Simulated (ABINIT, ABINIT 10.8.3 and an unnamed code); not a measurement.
**Excitons of SrAlSiH (P3m1): kernels and approximations**

Aim: the absorption spectrum of SrAlSiH (P3m1) with electron-hole interaction, and what each part of the kernel does.

Main program and level: ABINIT 10.8.3 and the unnamed code; LDA and many-body steps on it, plane waves.

### 1. Set-up

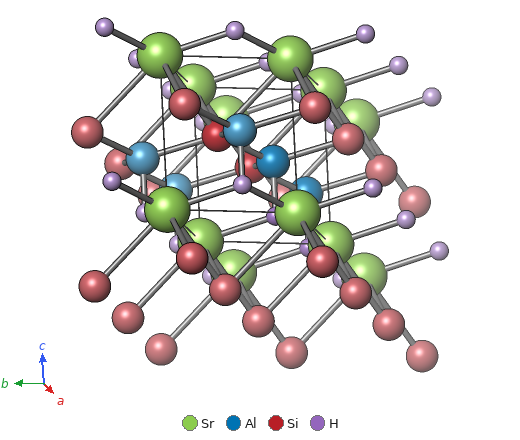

The cell as given, from a free direction (strontium green, aluminium blue, silicon red, hydrogen purple). 2×1×1 cells are drawn. Some periodic images of atoms are drawn too.

The cell and positions are those that the Materials Project relaxed with its own functionals (PBE, PBE+U or r2SCAN), kept fixed.

### 2. Empty states on the mesh, 3×3×2 mesh, 84 bands

This step: ABINIT 10.8.3; DFT, LDA, plane waves, norm-conserving pseudopotentials.

The sums over transitions need many empty states on a uniform mesh; this step solves for them.

File run.abi:

```
acell 3*1.0 Angstrom
rprim 
  4.229390707967 0.000000000008 0.000000000000
  -2.114695353990 3.662759795625 0.000000000000
  0.000000000000 0.000000000000 4.964784000000
ntypat 4
znucl 38 13 14 1
natom 4
typat 1 2 3 4
xred 
  0.000000000000 0.000000000000 0.000185000000
  0.666666666667 0.333333333333 0.460426000000
  0.333333333333 0.666666666667 0.554735000000
  0.666666666667 0.333333333333 0.107654000000
pp_dirpath "pseudos"
pseudos "Sr.upf, Al.upf, Si.upf, H.upf"
ecut 31
ngkpt 3 3 2
nshiftk 1
shiftk 0 0 0
kptopt 1
chksymbreak 0
iscf -2
irdden 1
istwfk *1
nband 84
nbdbuf 6
tolwfr 1e-09
nstep 60
prtvol 0
indata_prefix "in"
outdata_prefix "out"
tmpdata_prefix "tmp"
```

On the command line:

```
> OMP_NUM_THREADS=1 mpirun -n 4 abinit run.abi > log
```

Numbers of over 12 decimals in the logs are rounded to 6 here.

Output:

```text
.Version 10.8.3 of ABINIT. v10.8.2 released Aug 2026.

 Symmetries : space group P3 m 1 (#156); Bravais hP (primitive hexag.)
[... echo of the input left out ...]
== DATASET  1 ==================================================================
-   mpi_nproc: 4, omp_nthreads: 1 (-1 if OMP is not activated)

--- !DatasetInfo
iteration_state: {dtset: 1, }
dimensions: {natom: 4, nkpt: 6, mband: 84, nsppol: 1, nspinor: 1, nspden: 1, mpw: 4308, }
cutoff_energies: {ecut:  31.0, pawecutdg:  -1.0, }
[...]
1.51004    1.51598    1.56385    1.63811    1.64009    1.64009    1.67811    1.70495
   1.70495    1.71094    1.76459    1.80461    1.80461    1.85757    1.85757    1.88217
   1.89182    1.89182    1.94598    1.97384
 prteigrs : prtvol=0 or 1, do not print more k-points.

== END DATASET(S) ==============================================================
================================================================================

 -outvars: echo values of variables after computation  --------
            nband          84
             nkpt           6
          spgroup         156
 [... the other variables as echoed above ...]

 Calculation completed.
```

Elapsed: 20 s, on 4 MPI ranks of Arm Neoverse V2, shared host; peak memory 0.3 GiB; 80 s of CPU time.

This step gave:

| Property | Result |
| --- | --- |
| gap | 0.8991 eV |
| k of the valence top | 0, 0, 0.5 |
| k of the conduction bottom | 0.3333, 0, 0 |
| least direct gap | 1.724 eV |
| k points computed | 6 |
| lowest point of the top converged band, above the valence top | 41.61 eV |

On this mesh the gap is 0.899 eV.

The density comes from a self-consistent run that is not shown.

### 3. Screening, 3×3×2 mesh, 78 bands, screening to 119.7 eV

The RPA dielectric matrix is built and inverted for each q.

This step: RPA screening on LDA, plane waves, norm-conserving pseudopotentials.

Edit run.abi of step 2 so:

```diff
@@ -22,10 +22,11 @@
 chksymbreak 0
-iscf -2
-irdden 1
 istwfk *1
-nband 84
-nbdbuf 6
-tolwfr 1e-09
-nstep 60
-prtvol 0
+occopt 1
+irdwfk 1
+optdriver 3
+nband 78
+ecuteps 4.4
+inclvkb 2
+awtr 1
+symchi 1
 indata_prefix "in"
```

Output:

```text
.Version 10.8.3 of ABINIT. v10.8.2 released Aug 2026.

 Symmetries : space group P3 m 1 (#156); Bravais hP (primitive hexag.)
[... echo of the input left out ...]
== DATASET  1 ==================================================================
-   mpi_nproc: 4, omp_nthreads: 1 (-1 if OMP is not activated)

--- !DatasetInfo
iteration_state: {dtset: 1, }
dimensions: {natom: 4, nkpt: 6, mband: 78, nsppol: 1, nspinor: 1, nspden: 1, mpw: 4308, }
cutoff_energies: {ecut:  31.0, pawecutdg:  -1.0, }
[...]
--------------------------------------------------------------------------------
[... chi0 elements left out ...]
 For q-point:  0.000010 0.000020 0.000030
  dielectric constant =  21.3565
  dielectric constant without local fields =  24.1726

  Average fulfillment of the sum rule on Im[epsilon] for q-point    1 :     76.41  [%]
[... wings left out ...]
  q-point number  2        q = ( 0.333333, 0.000000, 0.000000) [r.l.u.]
--------------------------------------------------------------------------------
[... chi0 elements left out ...]
  Average fulfillment of the sum rule on Im[epsilon] for q-point    2 :     83.62  [%]

 [... 4 further q-points ...]
```

It took 7 s on 4 MPI ranks; peak memory 0.55 GiB.

Numbers from this step:

* ε∞ with local fields, on this mesh, along the program's q direction: 21.36
* the same without local fields: 24.17
* plasma frequency: 17.96 eV
* plane waves in the screening matrix: 225

Local fields lower ε∞ by 12 %. On a Γ-centred mesh this coarse the value itself is usually too large, while a short band sum pulls it down.

### 4. Self-energy, 3×3×2 mesh, 78 bands, screening to 119.7 eV

The self-energy is evaluated for the states that the input lists, and the levels follow from it, in one-shot runs by the linearised quasiparticle equation.

This step: G0W0 on LDA, plane waves, norm-conserving pseudopotentials.

Edit run.abi of step 3 so:

```diff
@@ -25,8 +25,19 @@
 irdwfk 1
-optdriver 3
+optdriver 4
 nband 78
+gwcalctyp 0
+ecutsigx 31
+symsigma 1
+nkptgw 3
+kptgw 
+  0.0000000000 0.0000000000 0.5000000000
+  0.3333333333 0.0000000000 0.0000000000
+  0.0000000000 0.0000000000 0.0000000000
+bdgw 
+  7 11
+  8 11
+  8 12
 ecuteps 4.4
-inclvkb 2
-awtr 1
-symchi 1
+irdscr 1
+ppmodel 1
 indata_prefix "in"
```

Output:

```text
.Version 10.8.3 of ABINIT. v10.8.2 released Aug 2026.

 Symmetries : space group P3 m 1 (#156); Bravais hP (primitive hexag.)
[... echo of the input left out ...]
== DATASET  1 ==================================================================
-   mpi_nproc: 4, omp_nthreads: 1 (-1 if OMP is not activated)

--- !DatasetInfo
iteration_state: {dtset: 1, }
dimensions: {natom: 4, nkpt: 6, mband: 78, nsppol: 1, nspinor: 1, nspden: 1, mpw: 4308, }
cutoff_energies: {ecut:  31.0, pawecutdg:  -1.0, }
[...]
Band     E0 <VxcDFT>   SigX SigC(E0)      Z dSigC/dE  Sig(E)    E-E0       E
[...]
11   8.508  -9.456  -4.949  -4.056   0.763  -0.311  -9.112   0.344   8.852
       12   8.508  -9.456  -4.949  -4.056   0.763  -0.311  -9.112   0.344   8.852

== END DATASET(S) ==============================================================
================================================================================

 -outvars: echo values of variables after computation  --------
           etotal      0.0000000000E+00
            nband          78
             nkpt           6
          spgroup         156
 [... the other variables as echoed above ...]

 Calculation completed.
```

Elapsed: 7.2 s, on 4 MPI ranks; peak memory 0.53 GiB; 28 s of CPU time.

Numbers from this step:

```yaml
g0w0_gap_on_the_points_computed: 1.435 eV
starting_gap_on_the_mesh: 0.8991 eV
k_of_the_valence_top: 0, 0, 0.5
k_of_the_conduction_bottom: 0.3333, 0, 0
least_direct_g0w0_gap_on_the_computed_points: 2.291 eV
```

The gap on the mesh goes from 0.90 eV to 1.44 eV, a correction of +0.54 eV.

The gap opens by 0.536 eV; the next steps shift the empty bands rigidly by 0.536 eV.

### 5. Excitons

Light makes an electron and a hole together. The Bethe-Salpeter equation adds their screened attraction and their exchange, in a window of bands around the gap.

This step: Bethe-Salpeter equation on LDA with a scissors shift, plane waves, norm-conserving pseudopotentials.

Edit run.abi of step 4 so:

```diff
@@ -25,19 +25,17 @@
 irdwfk 1
-optdriver 4
-nband 78
-gwcalctyp 0
-ecutsigx 31
-symsigma 1
-nkptgw 3
-kptgw 
-  0.0000000000 0.0000000000 0.5000000000
-  0.3333333333 0.0000000000 0.0000000000
-  0.0000000000 0.0000000000 0.0000000000
-bdgw 
-  7 11
-  8 11
-  8 12
-ecuteps 4.4
+optdriver 99
+bs_calctype 1
+mbpt_sciss 0.536 eV
+bs_loband 6
+nband 18
+bs_exchange_term 1
+bs_coulomb_term 11
+bs_coupling 0
+bs_algorithm 1
+bs_freq_mesh 0 8 0.05 eV
+zcut 0.15 eV
+ecuteps 4
+ecutwfn 15.5
+inclvkb 2
 irdscr 1
-ppmodel 1
 indata_prefix "in"
```

Output:

```text
.Version 10.8.3 of ABINIT. v10.8.2 released Aug 2026.

 Symmetries : space group P3 m 1 (#156); Bravais hP (primitive hexag.)
[... echo of the input left out ...]
== DATASET  1 ==================================================================
-   mpi_nproc: 4, omp_nthreads: 1 (-1 if OMP is not activated)

--- !DatasetInfo
iteration_state: {dtset: 1, }
dimensions: {natom: 4, nkpt: 6, mband: 18, nsppol: 1, nspinor: 1, nspden: 1, mpw: 1542, }
cutoff_energies: {ecut:  15.5, pawecutdg:  -1.0, }
electrons: {nelect:   1.80000000E+01, charge:   0.00000000E+00, occopt:   1.00000000E+00, tsmear:   1.00000000E-02, }

 Exciton: Calculation of dielectric properties by solving the Bethe-Salpeter equation
 in frequency domain and reciprocal space on a transitions basis set.
 Based on a program developed by L. Reining, V. Olevano, F. Sottile,
 S. Albrecht, and G. Onida. Incorporated in ABINIT by M. Giantomassi.

.Using double precision arithmetic ; gwpc =  8

[... cell and pseudopotentials left out ...]
--------------------------------------------------------------------------------

 ==== K-mesh for the wavefunctions ====
 Number of points in the irreducible wedge :     6
[... list of points left out ...]
 Together with  6 symmetry operations and time-reversal symmetry
 yields    18 points in the full Brillouin Zone.

 ==== Q-mesh for the screening function ====
 Number of points in the irreducible wedge :     6
[... list of points left out ...]
 Together with  6 symmetry operations and time-reversal symmetry
 yields    18 points in the full Brillouin Zone.

 vcoul_init : cutoff-mode = AUXILIARY_FUNCTION
 q-points for optical limit:   1
     1)      0.000010    0.000020    0.000030
 setmesh: FFT mesh size selected  =    20x   20x   25
          total number of points  =        10000

 ==== Fundamental parameters for the solution of the Bethe-Salpeter equation: ====
 Algorithm: Direct diagonalization.
 Dimension of the v, W matrices,  npweps  = 213
 Cutoff for the wavefunctions,    npwwfn  = 1499
 Number of k-points in the IBZ,   nkibz   = 6
 Highest empty band included,     nband   = 18
 === Spin UP ===
 Number of resonant transitions          648
 Lowest occupied state                   6
 Highest occupied state                  9
 Lowest unoccupied state                 10
 Highest unoccupied state                18
 Minimum frequency [eV]           Emin    =   0.00
 Maximum frequency [eV]           Emax    =   8.00
 Frequency step [eV]              dE      =   0.05
 Lorentzian broadening [eV]       eta     =   0.15
 RPA L0 with KS energies and KS wavefunctions
 Scissors operator energy [eV] =          0.54
 Local fields effects (v term) included
 Excitonic effects (W term) included
 Full W_GG' included
 W is read from an external SCR file
 Resonant-only calculation (Hermitian case)

 Calculating epsilon_Macro(q-->0,w), along the following directions:
 q = (  1.101609  0.000000  0.000000) [r.l.u.]
 q = (  0.000000  1.101609  0.000000) [r.l.u.]
 q = (  0.000000  0.000000  1.493205) [r.l.u.]
 q = (  1.272028 -0.636014  0.000000) [r.l.u.]
 q = (  0.000000  1.101609  0.000000) [r.l.u.]
 q = (  0.000000  0.000000  1.493205) [r.l.u.]
 Number of electrons calculated from density =   17.9966; Expected =   18.0000
 average of density, n =  0.034674
 r_s =    1.9024
 omega_plasma =   17.9622 [eV]

. Writing resonant excitonic Hamiltonian on file out_BSR; file size=   0.00 [Gb].
 Direct diagonalization of the resonant excitonic Hamiltonian, Matrix size= 648
. Using LAPACK sequential version.
 Excitonic eigenvalues in eV up to n=   32
   2.11984   2.12126   2.15156   2.15160   2.24039   2.24100   2.27025   2.27039
   2.27703   2.29078   2.37097   2.38314   2.41121   2.41320   2.44639   2.47105
   2.47386   2.58846   2.60915   2.61218   2.65639   2.65857   2.66116   2.66848
   2.66938   3.04840   3.05316   3.08583   3.09691   3.10422   3.10742   3.12425

 First excitonic eigenvalue=    2.12 [eV]
 Last  excitonic eigenvalue=   14.41 [eV]

 GW  direct gap       2.26  0.00 [eV]
 EXC direct gap       2.12  0.00 [eV]
 EXC binding energy   0.14  0.00 [eV]

 Excitonic eigenvalues up to the GW energy gap [eV]
  1 (  2.12  0.00)
  2 (  2.12  0.00)
  3 (  2.15  0.00)
  4 (  2.15  0.00)
  5 (  2.24  0.00)
  6 (  2.24  0.00)

 Macroscopic dielectric function:
 omega [eV] <KS_RPA_nlf>  <GW_RPA_nlf>  <BSE>
   0.0000  24.9919   0.0000  20.6814   0.0000  22.2844   0.0000
   0.0500  25.0028   0.0667  20.6871   0.0346  22.2918   0.0453
   0.1000  25.0356   0.1339  20.7042   0.0693  22.3142   0.0909
   0.1500  25.0904   0.2020  20.7328   0.1043  22.3516   0.1369
   0.2000  25.1676   0.2714  20.7729   0.1397  22.4042   0.1835
   0.2500  25.2678   0.3427  20.8248   0.1757  22.4722   0.2311
   0.3000  25.3915   0.4163  20.8887   0.2125  22.5560   0.2798
   0.3500  25.5397   0.4930  20.9648   0.2501  22.6560   0.3299
   0.4000  25.7133   0.5732  21.0534   0.2888  22.7727   0.3818
   0.4500  25.9135   0.6577  21.1549   0.3288  22.9067   0.4356

 Writing KS-RPA macroscopic dielectric function without local fields to file: out_RPA_NLF_MDF
 Writing GW-RPA macroscopic dielectric function without local fields to file: out_GW_NLF_MDF
 Writing EXC Macroscopic dielectric function to file: out_EXC_MDF

== END DATASET(S) ==============================================================
================================================================================

 -outvars: echo values of variables after computation  --------
           etotal      0.0000000000E+00
            nband          18
             nkpt           6
          spgroup         156
 [... the other variables as echoed above ...]

 Calculation completed.
```

Wall time 8.6 s (4 MPI ranks); peak memory 0.34 GiB.

Numbers from this step:

```
direct gap of the transition levels                            : 2.260 eV
transitions in the window                                      : 648
first strong exciton (over a fiftieth of the strongest listed) : 2.120 eV
lowest state                                                   : 2.120 eV
binding of the lowest state below the direct gap               : 0.1399 eV
Coulomb term of one mesh cell                                  : 0.1718 eV
```

The binding is 0.81 times the screened Coulomb term of one mesh cell (0.17 eV), so it is not shown settled.

The lowest state lies at 2.120 eV, 0.140 eV under the direct gap.

Lines within 3 meV are set at the lowest of them, and the highest group, which the list may cut short, is left out; lines within 3 meV are set at the lowest of them, and the highest group, which the list may cut short, is left out. Exciton lines, with heights relative to the strongest:

| position (eV) | lines merged | oscillator strength, relative |
| --- | --- | --- |
| 2.120 | 2 | 11 |
| 2.152 | 2 | 5.3 |
| 2.240 | 2 | 0.1 |
| 2.270 | 2 | 3.7 |
| 2.277 | 1 | 8.7 |
| 2.291 | 1 | 10 |
| 2.371 | 1 | 2.0 |
| 2.383 | 1 | 0.0 |
| 2.411 | 2 | 100 |

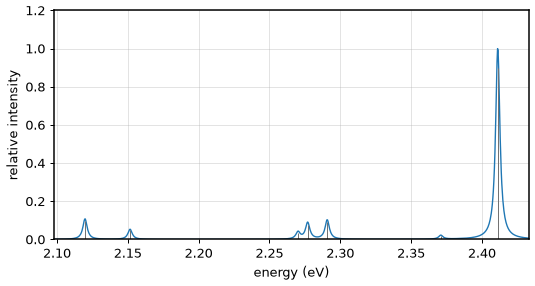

The exciton spectrum, broadened with Lorentzians of width 0.0036 eV; bars mark the lines.

The ε₂ has structure finer than the step of the table below, so its rows give means over 0.5 eV, whole bins alone (the curve runs from 0 to 7.95 eV). Peaks (eV: height): BSE 2.40: 93.3, 3.35: 29.2; no electron-hole interaction 2.75: 74.0, 3.50: 41.4; Kohn-Sham, no shift 2.20: 74.1, 2.95: 41.0.

Mean over the three Cartesian directions of q; broadening 0.15 eV; transition window only. Limits: finite bands, cutoff and mesh; no spin-orbit coupling; coarse k mesh; exciton not shown settled in the k mesh. ε₂ against photon energy; means over each step:

| photon energy (eV) | BSE | no electron-hole interaction | Kohn-Sham, no shift |
| --- | --- | --- | --- |
| 0.5 | 0.503 | 0.377 | 0.774 |
| 1.0 | 1.34 | 0.955 | 2.40 |
| 1.5 | 3.79 | 2.36 | 12.8 |
| 2.0 | 23.6 | 11.1 | 52.9 |
| 2.5 | 66.6 | 49.9 | 31.6 |
| 3.0 | 19.8 | 35.2 | 30.9 |
| 3.5 | 22.4 | 31.1 | 16.3 |
| 4.0 | 11.7 | 16.9 | 8.62 |
| 4.5 | 6.38 | 9.01 | 7.18 |
| 5.0 | 4.92 | 7.35 | 7.66 |
| 5.5 | 6.40 | 7.63 | 4.27 |
| 6.0 | 4.83 | 4.39 | 4.39 |
| 6.5 | 4.51 | 4.52 | 2.64 |
| 7.0 | 3.12 | 2.70 | 2.28 |
| 7.5 | 2.18 | 2.37 | 1.63 |

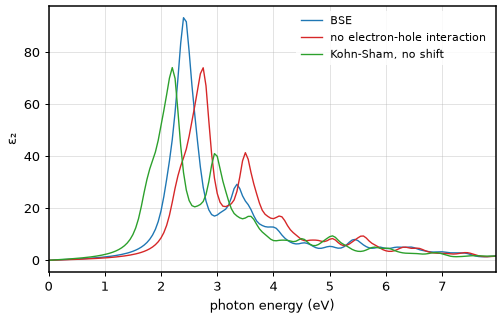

ε₂, plotted against photon energy.

### 6. Triplet (no exchange term)

Edit run.abi of step 5 so:

```diff
@@ -28,5 +28,5 @@
 mbpt_sciss 0.536 eV
-bs_loband 6
-nband 18
-bs_exchange_term 1
+bs_loband 7
+nband 15
+bs_exchange_term 0
 bs_coulomb_term 11
@@ -34,3 +34,3 @@
 bs_algorithm 1
-bs_freq_mesh 0 8 0.05 eV
+bs_freq_mesh 0 6 0.05 eV
 zcut 0.15 eV
```

Output:

```text
.Version 10.8.3 of ABINIT. v10.8.2 released Aug 2026.

 Symmetries : space group P3 m 1 (#156); Bravais hP (primitive hexag.)
[... echo of the input left out ...]
== DATASET  1 ==================================================================
-   mpi_nproc: 4, omp_nthreads: 1 (-1 if OMP is not activated)

--- !DatasetInfo
iteration_state: {dtset: 1, }
dimensions: {natom: 4, nkpt: 6, mband: 15, nsppol: 1, nspinor: 1, nspden: 1, mpw: 1542, }
cutoff_energies: {ecut:  15.5, pawecutdg:  -1.0, }
electrons: {nelect:   1.80000000E+01, charge:   0.00000000E+00, occopt:   1.00000000E+00, tsmear:   1.00000000E-02, }

 Exciton: Calculation of dielectric properties by solving the Bethe-Salpeter equation
 in frequency domain and reciprocal space on a transitions basis set.
 Based on a program developed by L. Reining, V. Olevano, F. Sottile,
 S. Albrecht, and G. Onida. Incorporated in ABINIT by M. Giantomassi.

.Using double precision arithmetic ; gwpc =  8

[... cell and pseudopotentials left out ...]
--------------------------------------------------------------------------------

 ==== K-mesh for the wavefunctions ====
 Number of points in the irreducible wedge :     6
[... list of points left out ...]
 Together with  6 symmetry operations and time-reversal symmetry
 yields    18 points in the full Brillouin Zone.

 ==== Q-mesh for the screening function ====
 Number of points in the irreducible wedge :     6
[... list of points left out ...]
 Together with  6 symmetry operations and time-reversal symmetry
 yields    18 points in the full Brillouin Zone.

 vcoul_init : cutoff-mode = AUXILIARY_FUNCTION
 q-points for optical limit:   1
     1)      0.000010    0.000020    0.000030
 setmesh: FFT mesh size selected  =    20x   20x   25
          total number of points  =        10000
[...]
average of density, n =  0.034674
 r_s =    1.9024
 omega_plasma =   17.9622 [eV]

. Writing resonant excitonic Hamiltonian on file out_BSR; file size=   0.00 [Gb].
 Direct diagonalization of the resonant excitonic Hamiltonian, Matrix size= 324
. Using LAPACK sequential version.
 Excitonic eigenvalues in eV up to n=   32
   2.07507   2.07746   2.09782   2.09804   2.12167   2.19671   2.19765   2.21571
   2.26181   2.26190   2.30445   2.30976   2.31389   2.31626   2.37416   2.39759
   2.39925   2.55785   2.57234   2.57502   2.62470   2.62902   2.64055   2.64119
   2.66121   3.00528   3.01752   3.05384   3.07043   3.07554   3.08236   3.09399

 First excitonic eigenvalue=    2.08 [eV]
 Last  excitonic eigenvalue=    9.61 [eV]

 GW  direct gap       2.26  0.00 [eV]
 EXC direct gap       2.08  0.00 [eV]
 EXC binding energy   0.18  0.00 [eV]

 Excitonic eigenvalues up to the GW energy gap [eV]
  1 (  2.08  0.00)
  2 (  2.08  0.00)
  3 (  2.10  0.00)
[...]
7 (  2.20  0.00)
  8 (  2.22  0.00)

 Macroscopic dielectric function:
 omega [eV] <KS_RPA_nlf>  <GW_RPA_nlf>  <BSE>
   0.0000  24.7154   0.0000  20.4223   0.0000  24.0620   0.0000
   0.0500  24.7263   0.0667  20.4280   0.0345  24.0712   0.0565
   0.1000  24.7590   0.1338  20.4451   0.0692  24.0991   0.1133
[...]
0.4000  25.4360   0.5726  20.7937   0.2883  24.6713   0.4787
   0.4500  25.6361   0.6570  20.8950   0.3283  24.8391   0.5471

 Writing KS-RPA macroscopic dielectric function without local fields to file: out_RPA_NLF_MDF
 Writing GW-RPA macroscopic dielectric function without local fields to file: out_GW_NLF_MDF
 Writing EXC Macroscopic dielectric function to file: out_EXC_MDF

== END DATASET(S) ==============================================================
================================================================================

 -outvars: echo values of variables after computation  --------
           etotal      0.0000000000E+00
            nband          15
             nkpt           6
          spgroup         156
 [... the other variables as echoed above ...]

 Calculation completed.
```

The job ended after 4.5 s (4 MPI ranks; peak memory 0.32 GiB; 18 s of CPU time).

The lowest triplet lies at 2.075 eV; without spin-orbit coupling triplets are dark, so no spectrum is read.

(Part 1 of 3 ends here.)

[Paths, hosts, dates, memory and timing lines, banners, echoed tables and standing remarks are left out of the program output.]

[Logs are printed without paths, hosts, clocks, repeated set-up lines and the standing remarks that a program may print on its own settings, such as how far it seeks lower states.]

[Runs of the session that timed out or met a known fault of the program may be left out.]

[Hosts, paths, dates, database ids (printed as entryN), source tags and the programs' standing remarks are cut or masked in the printed files.]

[G0W0 gaps are taken among the corrected bands and points alone; a level outside them can change the order at an edge.]

[Where the unnamed code stands beside ABINIT at settings called matched, ABINIT's density can come from a denser mesh and the files from another edition; pairs whose starting gaps differed by over 0.03 eV were left out, so agreement reads better than it is.]
